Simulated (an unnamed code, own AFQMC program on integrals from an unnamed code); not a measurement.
# SiGeH (doublet): AFQMC on the coupled-cluster ladder at scale of all distances = 1.516, cc-pVDZ

Aim: compute SiGeH (doublet) with auxiliary-field quantum Monte Carlo on the same integrals as coupled cluster, and set the energies side by side.

Method: cc-pVDZ, frozen cores; program: unnamed code, Gaussian basis, and an in-house AFQMC program on its integrals; all values are calculated.

To be run: PBE (unrestricted); r2SCAN (unrestricted); PBE0 (unrestricted); B3LYP (unrestricted); wB97M-V (unrestricted); B2PLYP (unrestricted); CCSD(T) on UHF; CCSDT(Q) on UHF; Phaseless AFQMC, CISD trial on UHF; Phaseless AFQMC, single-determinant trial on UHF; Free-projection AFQMC, CISD trial on UHF; CCSD(T) on ROHF; CCSDT(Q) on ROHF; Phaseless AFQMC, CISD trial on ROHF; Phaseless AFQMC, single-determinant trial on ROHF; Free-projection AFQMC, CISD trial on ROHF.

10 further runs of the same task are left out: 1 for a known fault of the program, 9 that didn't finish.

## Step 1: What is computed

The geometry derives from a PBE0/def2-TZVP stationary point (not a proven minimum). All distances are scaled together. No spin-orbit coupling is included. The filled d shell of Ge may be among the frozen orbitals whatever the setting's name suggests; the logs give the count.

3 atoms, charge 0, spin multiplicity 2.

Atoms are counted from 1 here; the program's logs count them from 0.

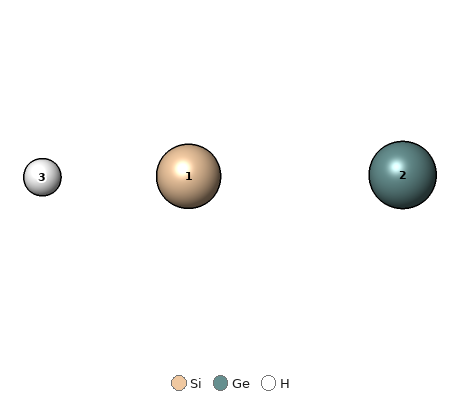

The geometry (silicon light orange, germanium teal, hydrogen white); atoms are numbered from 1 in the order of the file.

## Step 2: PBE (unrestricted)

The input, in.yaml:

```yaml
crystal:
  periodic: [false, false, false]
  atoms:
    - {symbol: Si, position_ang: [0.000000, 0.000000, 0.350975]}
    - {symbol: Ge, position_ang: [0.000000, 0.000000, -2.968991]}
    - {symbol: H, position_ang: [0.000000, 0.000000, 2.618016]}
basis:
  gaussian: {orbitals: cc-pVDZ}
magnetization: {spin_polarized: true, initial_magnetization: 1}
hamiltonian: {xc: {name: PBE}}
output: {orbitals: {seedname: orbitals}}
```

Command:

```console
dft run in.yaml --threads 1 --pin off --events-out ev --progress --plain --max-ram 1382MiB
```

The program printed:

```text
Functional definition: PBE
  name "PBE"
  cite "Perdew, Burke & Ernzerhof, Phys. Rev. Lett. 77, 3865 (1996) doi:10.1103/PhysRevLett.77.3865"
  parent pbe
  parameter kappa = 0.804
  parameter beta = 0.06672455060314922
  exchange = pbe_x(kappa = kappa, mu = beta*pi^2/3)
  correlation = pbe_c(beta = beta)
556 factors; integrals over basis functions are off by at most 1.7e-3 eV
mean field evaluation 1: about -64388.6017 eV, gradient 1.7e1 eV
mean field evaluation 2: about -64302.1562 eV, gradient 6.6e1 eV
mean field evaluation 4: about -64390.0499 eV, gradient 1.3e1 eV
mean field evaluation 8: about -64391.1164 eV, gradient 9.4e0 eV
mean field evaluation 16: about -64392.4528 eV, gradient 3.6e-5 eV
mean field evaluation 32: about -64392.0375 eV, gradient 2.9e-2 eV
mean field evaluation 64: about -64392.2671 eV, gradient 2.7e-4 eV
mean field evaluation 96: about -64392.3587 eV, gradient 9.7e-2 eV
mean field evaluation 128: about -64390.7852 eV, gradient 7.1e0 eV
mean field evaluation 160: about -64390.5451 eV, gradient 4.4e0 eV
mean field evaluation 192: about -64391.3954 eV, gradient 2.1e0 eV
mean field -64392.45278174 eV, -2366.3789929570 hartree, gradient 6.8e-6 eV, S^2 1.575351; 17 other end points of the search recorded, 0 dependent functions left out
reference -64392.45281577 eV, -2366.3789942074 hartree; 24, 23 occupied and 26, 27 virtual orbitals, 556 factors
Total energy: -64392.45281577 eV, -2366.3789942074 hartree
```

Run time: 13 s. Hardware: 1 thread of Arm Neoverse V2, shared host.

From the report: ⟨S²⟩ of the determinant 1.575 (pure doublet: 0.75). The determinant is far from a pure spin state, so its energy mixes those of several spin states (harmless only where they are near-degenerate, as at dissociation).

## Step 3: r2SCAN (unrestricted)

Changes to in.yaml since step 2:

```diff
@@ -9,3 +9,2 @@
 magnetization: {spin_polarized: true, initial_magnetization: 1}
-hamiltonian: {xc: {name: PBE}}
-output: {orbitals: {seedname: orbitals}}
+hamiltonian: {xc: {name: r2SCAN}}
```

Same command.

The program printed, cut to the lines that bear on the results:

```text
Functional definition: r2SCAN
  name "r2SCAN"
  cite "Furness, Kaplan, Ning, Perdew & Sun, J. Phys. Chem. Lett. 11, 8208 (2020) doi:10.1021/acs.jpclett.0c02405"
  cite "Furness, Kaplan, Ning, Perdew & Sun, J. Phys. Chem. Lett. 11, 9248 (2020) doi:10.1021/acs.jpclett.0c03077"
  parent r2scan
[...]
556 factors; integrals over basis functions are off by at most 1.7e-3 eV
[...]
mean field -64403.65150662 eV, -2366.7905385055 hartree, gradient 8.8e-6 eV, S^2 1.721550; 16 other end points of the search recorded, 0 dependent functions left out
reference -64403.65151764 eV, -2366.7905389102 hartree; 24, 23 occupied and 26, 27 virtual orbitals, 556 factors
Total energy: -64403.65151764 eV, -2366.7905389102 hartree
```

Wall time 30 s (1 thread of Arm Neoverse V2, shared host).

From the report: ⟨S²⟩ of the determinant 1.722 (pure doublet: 0.75). The determinant is far from a pure spin state, so its energy mixes those of several spin states (harmless only where they are near-degenerate, as at dissociation).

## Step 4: PBE0 (unrestricted)

Changes to in.yaml since step 3:

```diff
@@ -9,2 +9,3 @@
 magnetization: {spin_polarized: true, initial_magnetization: 1}
-hamiltonian: {xc: {name: r2SCAN}}
+hamiltonian: {xc: {name: PBE0}}
+output: {orbitals: {seedname: orbitals}}
```

Same command.

The program printed, cut to the lines that bear on the results:

```text
Functional definition: PBE0
  name "PBE0"
  cite "Adamo & Barone, J. Chem. Phys. 110, 6158 (1999) doi:10.1063/1.478522"
  cite "Perdew, Burke & Ernzerhof, Phys. Rev. Lett. 77, 3865 (1996) doi:10.1103/PhysRevLett.77.3865"
  parent pbe
[...]
556 factors; integrals over basis functions are off by at most 1.7e-3 eV
[...]
mean field -64394.28936575 eV, -2366.4464861743 hartree, gradient 1.0e-5 eV, S^2 1.672259; 11 other end points of the search recorded, 0 dependent functions left out
reference -64394.28939125 eV, -2366.4464871114 hartree; 24, 23 occupied and 26, 27 virtual orbitals, 556 factors
Total energy: -64394.28939125 eV, -2366.4464871114 hartree
```

Wall time 13 s (1 thread of Arm Neoverse V2, shared host).

From the report: ⟨S²⟩ of the determinant 1.672 (pure doublet: 0.75). The determinant is far from a pure spin state, so its energy mixes those of several spin states (harmless only where they are near-degenerate, as at dissociation).

## Step 5: B3LYP (unrestricted)

Changes to in.yaml since step 4:

```diff
@@ -9,3 +9,2 @@
 magnetization: {spin_polarized: true, initial_magnetization: 1}
-hamiltonian: {xc: {name: PBE0}}
-output: {orbitals: {seedname: orbitals}}
+hamiltonian: {xc: {name: B3LYP}}
```

Launched as before.

The program printed, cut to the lines that bear on the results:

```text
Functional definition: B3LYP
  name "B3LYP"
  cite "Stephens, Devlin, Chabalowski & Frisch, J. Phys. Chem. 98, 11623 (1994) doi:10.1021/j100096a001"
  cite "Becke, Phys. Rev. A 38, 3098 (1988) doi:10.1103/PhysRevA.38.3098"
  cite "Lee, Yang & Parr, Phys. Rev. B 37, 785 (1988) doi:10.1103/PhysRevB.37.785"
  cite "Vosko, Wilk & Nusair, Can. J. Phys. 58, 1200 (1980) doi:10.1139/p80-159"
[...]
556 factors; integrals over basis functions are off by at most 1.7e-3 eV
[...]
mean field -64406.77722723 eV, -2366.9054066190 hartree, gradient 3.3e-6 eV, S^2 1.623194; 19 other end points of the search recorded, 0 dependent functions left out
reference -64406.77745101 eV, -2366.9054148430 hartree; 24, 23 occupied and 26, 27 virtual orbitals, 556 factors
Total energy: -64406.77745101 eV, -2366.9054148430 hartree
```

Run time: 18 s. Hardware: 1 thread of Arm Neoverse V2, shared host.

From the report: ⟨S²⟩ of the determinant 1.623 (pure doublet: 0.75). The determinant is far from a pure spin state, so its energy mixes those of several spin states (harmless only where they are near-degenerate, as at dissociation).

## Step 6: wB97M-V (unrestricted)

Changes to in.yaml since step 5:

```diff
@@ -9,2 +9,3 @@
 magnetization: {spin_polarized: true, initial_magnetization: 1}
-hamiltonian: {xc: {name: B3LYP}}
+hamiltonian: {xc: {name: wB97M-V}}
+output: {orbitals: {seedname: orbitals}}
```

Launched as before.

The program printed, cut to the lines that bear on the results:

```text
Functional definition: wB97M-V
  name "wB97M-V"
  cite "Mardirossian & Head-Gordon, J. Chem. Phys. 144, 214110 (2016) doi:10.1063/1.4952647"
  cite "Becke, J. Chem. Phys. 107, 8554 (1997) doi:10.1063/1.475007"
  cite "Vydrov & Van Voorhis, J. Chem. Phys. 133, 244103 (2010) doi:10.1063/1.3521275"
  # Of w^i u^j: cxij and so on, Table III.
[...]
  gx(w, u) = 1 - cx + cx01*u + cx10*w
  gss(w, u) = css00 + css04*u^4 + css10*w + css20*w^2 + css43*w^4*u^3
  gos(w, u) = cos00 + cos10*w + (cos20 + cos21*u)*w^2 + (cos60 + cos61*u)*w^6
[...]
      + integral(e_c_pw_mod_opposite_spin*gos(b97_w_opposite, b97_u_opposite)) + vv10(b, c)
556 factors; integrals over basis functions are off by at most 1.7e-3 eV
164 factors; integrals over basis functions are off by at most 1.4e-5 eV
[...]
mean field -64400.96479084 eV, -2366.6918035218 hartree, gradient 2.5e-6 eV, S^2 1.678153; 11 other end points of the search recorded, 0 dependent functions left out
reference -64400.96482478 eV, -2366.6918047690 hartree; 24, 23 occupied and 26, 27 virtual orbitals, 556 factors
Total energy: -64400.96482478 eV, -2366.6918047690 hartree
```

Run time: 42 s. Hardware: 1 thread of Arm Neoverse V2, shared host.

From the report: ⟨S²⟩ of the determinant 1.678 (pure doublet: 0.75). The determinant is far from a pure spin state, so its energy mixes those of several spin states (harmless only where they are near-degenerate, as at dissociation).

## Step 7: B2PLYP (unrestricted)

Changes to in.yaml since step 6:

```diff
@@ -9,3 +9,3 @@
 magnetization: {spin_polarized: true, initial_magnetization: 1}
-hamiltonian: {xc: {name: wB97M-V}}
-output: {orbitals: {seedname: orbitals}}
+hamiltonian: {xc: {name: B2PLYP}}
+correlation: {electrons: outside_noble_gas}
```

Launched as before.

The program printed, cut to the lines that bear on the results:

```text
Functional definition: B2PLYP
  name "B2PLYP"
  cite "Grimme, J. Chem. Phys. 124, 034108 (2006) doi:10.1063/1.2148954"
  cite "Becke, Phys. Rev. A 38, 3098 (1988) doi:10.1103/PhysRevA.38.3098"
  cite "Lee, Yang & Parr, Phys. Rev. B 37, 785 (1988) doi:10.1103/PhysRevB.37.785"
[...]
556 factors; integrals over basis functions are off by at most 1.7e-3 eV
[...]
mean field -64388.84294520 eV, -2366.2463339107 hartree, gradient 2.4e-6 eV, S^2 1.811523; 14 other end points of the search recorded, 0 dependent functions left out
19 core orbitals not correlated: weight in the atoms' cores, before any rotation towards them, 1.000 or more for the frozen orbitals, at most 0.000 for the correlated occupied ones
reference -64388.84308588 eV, -2366.2463390806 hartree; 5, 4 occupied and 26, 27 virtual orbitals, 556 factors
second order -4.10193669 eV of doubles, -0.00000000 eV of singles
Total energy: -64389.95060878 eV, -2366.2870397967 hartree
```

Run time: 18 s. Hardware: 1 thread of Arm Neoverse V2, shared host.

From the report: ⟨S²⟩ of the determinant 1.812 (pure doublet: 0.75). The determinant is far from a pure spin state, so its energy mixes those of several spin states (harmless only where they are near-degenerate, as at dissociation).

## Step 8: CCSD(T) on UHF

Changes to in.yaml since step 7:

```diff
@@ -9,3 +9,2 @@
 magnetization: {spin_polarized: true, initial_magnetization: 1}
-hamiltonian: {xc: {name: B2PLYP}}
-correlation: {electrons: outside_noble_gas}
+correlation: {method: ccsd_t, electrons: outside_noble_gas, hamiltonian_folder: ham}
```

Same command.

The program printed, cut to the lines that bear on the results:

```text
Functional definition: HF
  name "HF"
  cite "Fock, Z. Phys. 61, 126 (1930) doi:10.1007/BF01340294"
  parent pbe
[...]
556 factors; integrals over basis functions are off by at most 1.7e-3 eV
[...]
mean field -64345.80144125 eV, -2364.6645878151 hartree, gradient 2.3e-6 eV, S^2 2.210595; 45 other end points of the search recorded, 0 dependent functions left out
determinant -64345.80144125 eV, -2364.6645878151 hartree, with singles and doubles -64349.92947206 eV, -2364.8162901495 hartree
determinant -64345.68380282 eV, -2364.6602646825 hartree, with singles and doubles -64349.74308015 eV, -2364.8094403730 hartree
determinant -64345.61741179 eV, -2364.6578248574 hartree, with singles and doubles -64349.67907871 eV, -2364.8070883636 hartree
determinant -64345.57662020 eV, -2364.6563257939 hartree, with singles and doubles -64349.20511284 eV, -2364.7896704391 hartree
[...]
determinant -64345.25898828 eV, -2364.6446530364 hartree, with singles and doubles -64349.48873289 eV, -2364.8000932837 hartree
determinant -64345.12771116 eV, -2364.6398286909 hartree, with singles and doubles -64349.54214994 eV, -2364.8020563239 hartree
determinant -64343.80589497 eV, -2364.5912528420 hartree, with singles and doubles -64348.92005848 eV, -2364.7791948846 hartree
determinant -64343.04024447 eV, -2364.5631157051 hartree, with singles and doubles -64349.22716241 eV, -2364.7904807459 hartree
19 core orbitals not correlated: weight in the atoms' cores, before any rotation towards them, 1.000 or more for the frozen orbitals, at most 0.000 for the correlated occupied ones
reference -64345.80144125 eV, -2364.6645878151 hartree; 5, 4 occupied and 26, 27 virtual orbitals, 556 factors
second order -2.74874482 eV of doubles, -0.00000000 eV of singles
cycle   1  -4.14961022 eV  change   -9.5e-7 eV  update   4.9e-6
perturbative correction -0.14914506 eV, -0.0054809800 hartree
Total energy: -64350.10019653 eV, -2364.8225641580 hartree
```

It took 37 s on 1 thread of Arm Neoverse V2, shared host.

From the report: ⟨S²⟩ of the determinant 2.211 (pure doublet: 0.75); correlation -4.2988 eV; T1 0.078; largest double amplitude 0.12. The determinant is far from a pure spin state, so its energy mixes those of several spin states (harmless only where they are near-degenerate, as at dissociation).

This run also writes the integrals to the folder ham.

## Step 9: CCSDT(Q) on UHF

Changes to in.yaml since step 8:

```diff
@@ -9,2 +9,2 @@
 magnetization: {spin_polarized: true, initial_magnetization: 1}
-correlation: {method: ccsd_t, electrons: outside_noble_gas, hamiltonian_folder: ham}
+correlation: {method: ccsdt_q, electrons: outside_noble_gas}
```

Same command.

The program printed, cut to the lines that bear on the results:

```text
Functional definition: HF
  name "HF"
  cite "Fock, Z. Phys. 61, 126 (1930) doi:10.1007/BF01340294"
  parent pbe
[...]
937 factors; integrals over basis functions are off by at most 1.1e-7 eV
[...]
mean field -64345.80145211 eV, -2364.6645882142 hartree, gradient 5.0e-6 eV, S^2 2.210594; 41 other end points of the search recorded, 0 dependent functions left out
determinant -64345.80145211 eV, -2364.6645882142 hartree, with singles and doubles -64349.92950205 eV, -2364.8162912515 hartree
determinant -64345.68381039 eV, -2364.6602649608 hartree, with singles and doubles -64349.74310735 eV, -2364.8094413728 hartree
determinant -64345.61741835 eV, -2364.6578250983 hartree, with singles and doubles -64349.67910193 eV, -2364.8070892168 hartree
determinant -64345.57667244 eV, -2364.6563277136 hartree, with singles and doubles -64349.20515630 eV, -2364.7896720361 hartree
[...]
determinant -64345.25903973 eV, -2364.6446549270 hartree, with singles and doubles -64349.48877379 eV, -2364.8000947866 hartree
determinant -64343.80591690 eV, -2364.5912536482 hartree, with singles and doubles -64348.92007792 eV, -2364.7791955990 hartree
determinant -64343.04030632 eV, -2364.5631179780 hartree, with singles and doubles -64349.22721172 eV, -2364.7904825579 hartree
19 core orbitals not correlated: weight in the atoms' cores, before any rotation towards them, 1.000 or more for the frozen orbitals, at most 0.000 for the correlated occupied ones
reference -64345.80145211 eV, -2364.6645882142 hartree; 5, 4 occupied and 26, 27 virtual orbitals, 937 factors
second order -2.74876782 eV of doubles, -0.00000000 eV of singles
cycle   1  -3.46015431 eV  change   -7.1e-1 eV  update   9.6e-2
[...]
cycle  62  -4.39988509 eV  change   -3.3e-7 eV  update   3.0e-7
perturbative correction -0.01888551 eV, -0.0006940297 hartree
Total energy: -64350.22022271 eV, -2364.8269750386 hartree
```

Wall time 59 s (1 thread of Arm Neoverse V2, shared host).

From the report: ⟨S²⟩ of the determinant 2.211 (pure doublet: 0.75); correlation -4.4188 eV; T1 0.095; largest double amplitude 0.18. The determinant is far from a pure spin state, so its energy mixes those of several spin states (harmless only where they are near-degenerate, as at dissociation).

## Step 10: Phaseless AFQMC, CISD trial on UHF

It reads the integrals that the CCSD(T) run on this determinant wrote.

Command:

```console
afqmc ham --method phaseless --trial cisd --walkers 60 --populations 1 --least-time 40 --time-step 0.005 --steps-per-block 50 --equilibration-blocks 40 --max-blocks 300 --target-error 0.00072 --factor-cut 1e-05 --start spin_pure --seed 4693 --release-times 0.24,0.51,0.99,1.62,2.4 --release-step 0.03 --release-every 4 --taylor-order 6
```

The program printed:

```text
orbitals 31  electrons 5 4  factors 202 of 556
reference energy -2364.66458782 Eh
CCSD correlation -0.15249499 Eh in 20 cycles, weight of the determinant in the CISD state 0.7399
energy of the start -2364.789474 Eh
 block  time / (1/Eh)  mean weight  energy / Eh
     1     0.250  1.0011  -2364.796328
     2     0.500  0.9991  -2364.802277
     3     0.750  0.9980  -2364.807746
     4     1.000  1.0003  -2364.812653
     5     1.250  1.0005  -2364.818871
     6     1.500  1.0005  -2364.820866
     7     1.750  1.0001  -2364.823922
     8     2.000  0.9987  -2364.823787
     9     2.250  1.0007  -2364.826989
    10     2.500  0.9991  -2364.828868
    11     2.750  1.0005  -2364.828181
    16     4.000  1.0013  -2364.826081
    21     5.250  0.9986  -2364.826622
    26     6.500  0.9975  -2364.823397
    31     7.750  1.0010  -2364.825924
    36     9.000  1.0000  -2364.831075
    41    10.250  0.9998  -2364.823052
    46    11.500  1.0006  -2364.825868
    51    12.750  1.0000  -2364.822783
    56    14.000  0.9998  -2364.824185
    61    15.250  1.0006  -2364.828196
    66    16.500  1.0009  -2364.821438
    71    17.750  0.9990  -2364.818493
    76    19.000  1.0005  -2364.832490
    81    20.250  0.9992  -2364.826740
    86    21.500  1.0001  -2364.819097
    91    22.750  0.9979  -2364.825407
    96    24.000  1.0003  -2364.827811
   101    25.250  1.0013  -2364.827190
   106    26.500  1.0001  -2364.824744
   111    27.750  1.0003  -2364.822272
   116    29.000  0.9977  -2364.819732
   121    30.250  0.9995  -2364.825841
   126    31.500  1.0015  -2364.822380
   131    32.750  1.0035  -2364.824610
   136    34.000  1.0003  -2364.824219
   141    35.250  0.9992  -2364.817893
   146    36.500  1.0010  -2364.828832
   151    37.750  1.0005  -2364.824207
   156    39.000  1.0017  -2364.832558
   161    40.250  1.0009  -2364.820810
   166    41.500  0.9988  -2364.838285
   171    42.750  1.0010  -2364.828131
   176    44.000  1.0013  -2364.834252
   181    45.250  0.9998  -2364.823601
   186    46.500  1.0002  -2364.822510
   191    47.750  1.0011  -2364.823287
   196    49.000  0.9981  -2364.816652
blocks merged  error / Eh  count
     1  0.000359  160
     2  0.000452  80
     4  0.000565  40
     8  0.000701  20
    16  0.000663  10
released: time / (1/Eh)  energy / Eh  error  mean overlap
  0.24  -2364.824897  0.000818  1.0084
  0.51  -2364.826869  0.000927  0.9881
  0.99  -2364.827132  0.000892  1.0116
  1.62  -2364.827900  0.001094  1.0221
  2.40  -2364.827313  0.001518  1.0460
energy -2364.825182 +/- 0.000701 Eh
```

Energy -64350.1714 ± 0.0191 eV. Caveats: constraint bias not in the error.

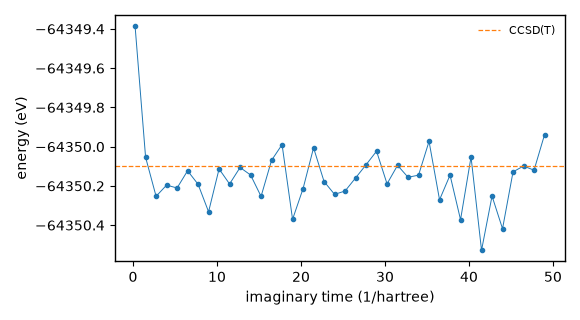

Block energies along the walk.

(Part 1 of 2 ends here.)
